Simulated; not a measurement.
# Energy of TiPd along a strain of the cell

System: TiPd (2 atoms in the cell).
Method: Kohn-Sham DFT of a periodic cell, PBEsol, all-electron LAPW, scalar-relativistic, no spin polarisation.

The 5 runs differ only in the geometry, by a strain of the cell at fixed fractional positions. Against run 3, the strain is εzz = η. The structure derives from an entry of the Crystallography Open Database.

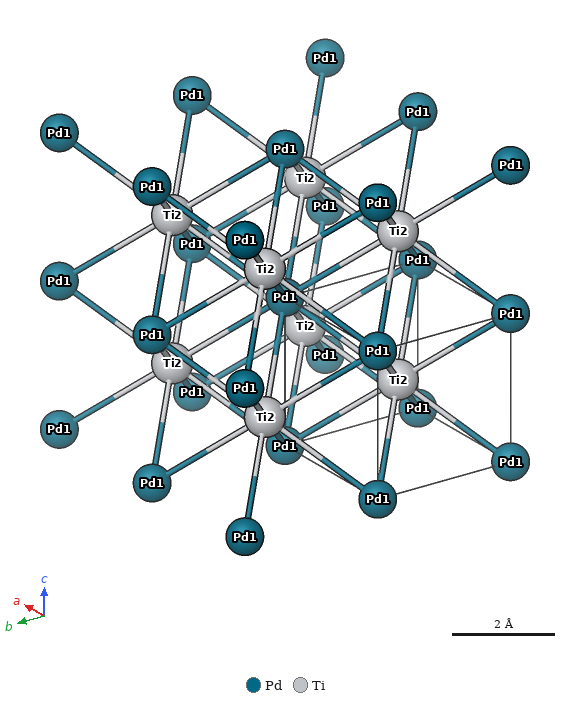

Figure 1. The structure of run 3 (ball-and-stick view of the cell of the calculation, repeated 2 × 2 × 2, seen at an oblique angle; atoms are numbered from 1 in the order of the input).

## Input of run 3
```yaml
crystal:
  lattice:
    - [3.18, 0.0, 0.0]
    - [0.0, 3.18, 0.0]
    - [0.0, 0.0, 3.18]
  atoms:
    - { symbol: Pd, position: [0.0, 0.0, 0.0] }
    - { symbol: Ti, position: [0.5, 0.5, 0.5] }
kpoints:
  mp_grid: { grid: [8, 8, 8] }
scf:
  occupations: { method: fermi_dirac, width: 0.05 }
hamiltonian:
  xc: pbesol
  pseudopotentials: { kind: all_electron, lapw: { basis_error: 0.001 } }
output:
  forces: true
  stress: true
  eigenvalues: true
```

Command:
```bash
dft run input.yaml --threads 1 --pin off --max-ram 3072MiB --backend cpu --events-out ev --progress --plain --runs-dir out
```

Lattice vectors (Å) and fractional positions of run 3:
```
   3.180000    0.000000    0.000000
   0.000000    3.180000    0.000000
   0.000000    0.000000    3.180000
Pd  0.000000  0.000000  0.000000
Ti  0.500000  0.500000  0.500000
```

Run 2 differs from it as follows:
```diff
-    - [0.0, 0.0, 3.18]
+    - [0.0, 0.0, 3.1164]
```

## Results, with one run withheld

| run | strain parameter η (%) | free energy per atom, from the lowest run given (meV) | pressure (GPa) |
| --- | --- | --- | --- |
| 1 | −4.0000 | 0.00 | −0.83 |
| 2 | −2.0000 | ? | ? |
| 3 | 0.0000 | 21.41 | −6.87 |
| 4 | 2.0000 | 36.79 | −9.53 |
| 5 | 4.0000 | 56.12 | −11.97 |

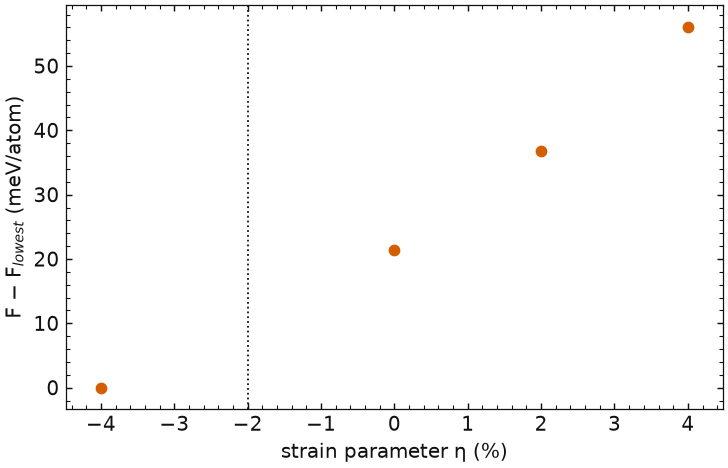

Figure 2. Free energy per atom of the runs given; the dotted line marks run 2.

Fit the runs given and predict run 2.

A quadratic polynomial in the coordinate, fitted to the 4 runs given, misses them by at most 0.18 meV per atom. With x = η − 0.5000, it reads F = 24.881 + 7.4264 x + 0.42273 x² (meV per atom). At run 2 it gives 8.96 meV per atom, and the run itself gives 8.96. The fit has no minimum inside this range.

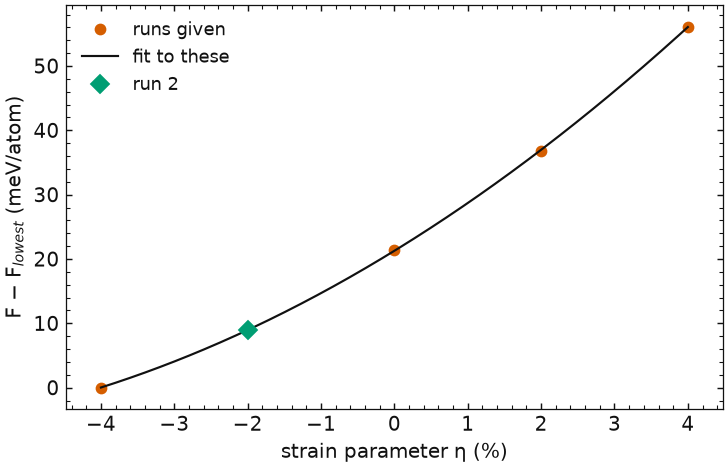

Figure 3. The fit and the withheld run.

## Output, shortened to warnings, some set-up lines, iterations and results (run 2)
```
Basis set: ecut = 256.69938635419146 eV, 289 PW (Γ), exchange–correlation at level 2
Symmetry: 16 space group operations
k-points: 75 of 512
Initial density: superposition of atomic densities (chi_scale 0.1, normalization cell, long waves kept (reshape's long-wave potential 0.00 eV rms))
[...]
SCF iter   1: F=—  HF=-160454.189417 eV  |F-HF|=—  |Δ(HF+E_count)|=         —  Δρ=1.86e-1  dr2=1.95e1  ethr=4.88e-2  ⟨swp⟩=2.0  Hψ=11740  notcnv=0
SCF iter   2: F=—  HF=-160471.614885 eV  |F-HF|=—  |Δ(HF+E_count)|=    1.74e1  Δρ=1.55e-1  dr2=1.35e1  ethr=4.88e-2  ⟨swp⟩=3.0  Hψ=5483  notcnv=0
SCF iter   3: F=—  HF=-160453.674411 eV  |F-HF|=—  |Δ(HF+E_count)|=    1.79e1  Δρ=9.72e-2  dr2=5.41e0  ethr=3.36e-2  ⟨swp⟩=2.1  Hψ=5334  notcnv=0
SCF iter   4: F=—  HF=-160449.191936 eV  |F-HF|=—  |Δ(HF+E_count)|=    4.48e0  Δρ=1.26e-2  dr2=8.45e-2  ethr=2.11e-4  ⟨swp⟩=2.1  Hψ=9347  notcnv=0
SCF iter   5: F=—  HF=-160449.031390 eV  |F-HF|=—  |Δ(HF+E_count)|=         —  Δρ=5.57e-3  dr2=1.24e-2  ethr=2.11e-4  ⟨swp⟩=2.8  Hψ=5787  notcnv=0
SCF iter   6: F=—  HF=-160449.027149 eV  |F-HF|=—  |Δ(HF+E_count)|=   4.24e-3  Δρ=2.03e-3  dr2=2.36e-3  ethr=3.10e-5  ⟨swp⟩=2.0  Hψ=5472  notcnv=0
SCF iter   7: F=—  HF=-160449.026557 eV  |F-HF|=—  |Δ(HF+E_count)|=   5.92e-4  Δρ=1.39e-3  dr2=1.13e-3  ethr=5.90e-6  ⟨swp⟩=2.0  Hψ=5469  notcnv=0
SCF iter   8: F=—  HF=-160449.026251 eV  |F-HF|=—  |Δ(HF+E_count)|=   3.06e-4  Δρ=2.46e-4  dr2=3.73e-5  ethr=2.83e-6  ⟨swp⟩=2.0  Hψ=5469  notcnv=0
SCF iter   9: F=—  HF=-160449.026249 eV  |F-HF|=—  |Δ(HF+E_count)|=   2.42e-6  Δρ=1.97e-4  dr2=2.41e-5  ethr=9.33e-8  ⟨swp⟩=2.0  Hψ=5468  notcnv=0
SCF iter  10: F=—  HF=-160449.026242 eV  |F-HF|=—  |Δ(HF+E_count)|=   6.94e-6  Δρ=3.91e-5  dr2=9.66e-7  ethr=6.02e-8  ⟨swp⟩=2.0  Hψ=5468  notcnv=0
SCF iter  11: F=-160449.026242 eV  HF=-160449.026242 eV  |F-HF|=2.76e-9  |Δ(HF+E_count)|=   2.74e-7  Δρ=2.38e-6  dr2=2.31e-9  ethr=2.42e-9  ⟨swp⟩=2.0  Hψ=5468  notcnv=0
SCF 1 converged in 11 iterations: F = -160449.026242 eV  dr2 = 2.31e-9
SCF converged after 11 iterations
Free energy (F): -160449.026242 eV
Harris-Foulkes:  -160449.026242 eV  (|F-HF|=2.76e-9)
Internal energy: -160448.999130 eV  (E = F + TS)
E sigma→0 (E₀):  -160449.012686 eV
Entropy (-TS):   -0.027111 eV (-13.556 meV/atom)
Fermi energy:    18.213747 eV
--- Per-component energies (eV) ---
  E_band       = -3363.153621
  E_kinetic    = 166643.584217
  E_xc         = -4976.634305
  E_electrostatic = -322115.949042  (all electrons and nuclei)
  E_smearing   = -0.027111  (= −TS)
  E_closure    = 0.000000  (closes the sum)
  E_atoms      = -160436.402818  (free atoms, spherical and without spin; not in F)
  Σ components = -160449.026242   (vs F -160449.026242, Δ=0.00e0)
  Basis errors (estimates in eV, not in F): energy 2.0e-4 per atom: plane waves 1.7e-4 (8.7e-5 summed), levels above the bands 8.2e-23, relativity 1.5e-8, radial functions 3.4e-5, core shells 2.5e-7; eigenvalues (radial functions only) 2.0e-6; not estimated: angular momenta, meshes, grids; target …
--- Forces (eV/Å), atoms counted from 1 ---
  atom   1  Pd    -0.00000000     0.00000000     0.00000000
  atom   2  Ti    -0.00000000     0.00000000     0.00000000
  max |Σ_I F_I| component: 1.60e-29 eV/Å
--- Stress (GPa, compression-positive) ---
       -3.251652      -0.000000      -0.000000
       -0.000000      -3.251652      -0.000000
       -0.000000      -0.000000      -5.488664
  P = ⅓ Tr σ = -3.9973 GPa (-39.973 kbar)
```

Timing: 5 timed runs behind this (PBEsol single point; inputs of 2 atoms) took 20 to 41 s of wall time each (median 39 s), on one thread of AMD EPYC (Zen 3). The hosts were shared, and the program was a development build.
